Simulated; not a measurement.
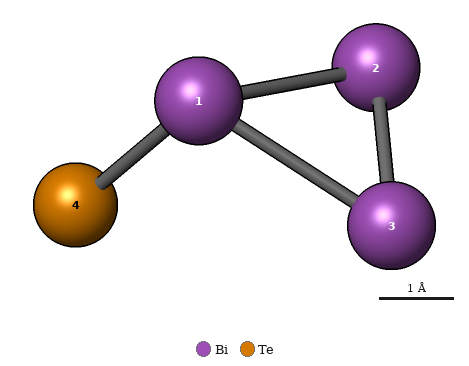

**Figure 1.** The structure (ball-and-stick view, seen at a tilt; atoms are numbered from 1 in the order of the input). Sticks mark near contacts. Bond lengths as drawn: Bi–Bi 2.79 to 3.12 Å and Bi–Te 2.79 Å.

## Single-point calculation of Bi3Te

Bi3Te, multiplicity 2, computed with UKS B2PLYP (frozen core)/def2-TZVP.

The geometry comes from this level: PBE-D4/def2-SVP.

Input:
```yaml
crystal:
  periodic: [false, false, false]
  atoms:
    - {symbol: Bi, position_ang: [-0.603153, -1.273725, -0.218396]}
    - {symbol: Bi, position_ang: [-0.364433, 1.023550, 1.857603]}
    - {symbol: Bi, position_ang: [2.032600, -0.009690, 0.862651]}
    - {symbol: Te, position_ang: [-1.065015, 0.259866, -2.501858]}
basis:
  gaussian: {orbitals: def2-TZVP, initial_orbitals: start.molden}
magnetization: {spin_polarized: true, initial_magnetization: 1}
hamiltonian: {xc: {name: B2PLYP}}
scf: {omitted_lower_state_checks: [starts]}
```

Run on 4 threads of Intel Xeon, 54 GiB of memory available, shared host.

Launch command:
```bash
dft run in.yaml --threads 4 --pin off --events-out ev --progress --plain --max-ram 8704MiB
```

What the program printed:
```
Functional definition: B2PLYP
  name "B2PLYP"
  cite "Grimme, J. Chem. Phys. 124, 034108 (2006) doi:10.1063/1.2148954"
  cite "Becke, Phys. Rev. A 38, 3098 (1988) doi:10.1103/PhysRevA.38.3098"
  cite "Lee, Yang & Parr, Phys. Rev. B 37, 785 (1988) doi:10.1103/PhysRevB.37.785"
  parameter a = 0.53
  parameter c = 0.27
  exchange = (1 - a)*b88_x + a*exact_x
  correlation = (1 - c)*lyp_c + c*(mp2_os + mp2_ss)
these checks for a lower state are left out or cut short: starts
1905 factors; integrals over basis functions are off by at most 3.1e-4 eV
mean field evaluation 1: about -24779.9695 eV, gradient 6.1e0 eV
mean field evaluation 2: about -24780.1398 eV, gradient 4.2e-1 eV
mean field evaluation 4: about -24780.1631 eV, gradient 9.5e-2 eV
mean field evaluation 8: about -24780.1637 eV, gradient 2.0e-4 eV
mean field -24780.16374570 eV, -910.6542210561 hartree, gradient 1.3e-6 eV, S^2 1.288702; 0 other end points of the search recorded, 0 dependent functions left out
16 core orbitals not correlated: weight in the atoms' cores, before any rotation towards them, 1.000 or more for the frozen orbitals, at most 0.000 for the correlated occupied ones
reference -24780.16388898 eV, -910.6542263216 hartree; 31, 30 occupied and 153, 154 virtual orbitals, 1905 factors
second order -55.08156642 eV of doubles, -0.00000000 eV of singles
Total energy: -24795.03591191 eV, -911.2007630838 hartree
Checks for a lower state left out: starts
```

Summary:

- outcome: converged
- total energy: −24795.0359 eV
- mean-field energy: −24780.1639 eV
- ⟨S²⟩: 1.289
- SCF solution under orbital rotations: stable
- wall time: 21 s (CPU time 50 s)
- peak memory: 1 GiB

⟨S²⟩ is 1.29 against 0.75 for a pure state: the solution is spin-contaminated.
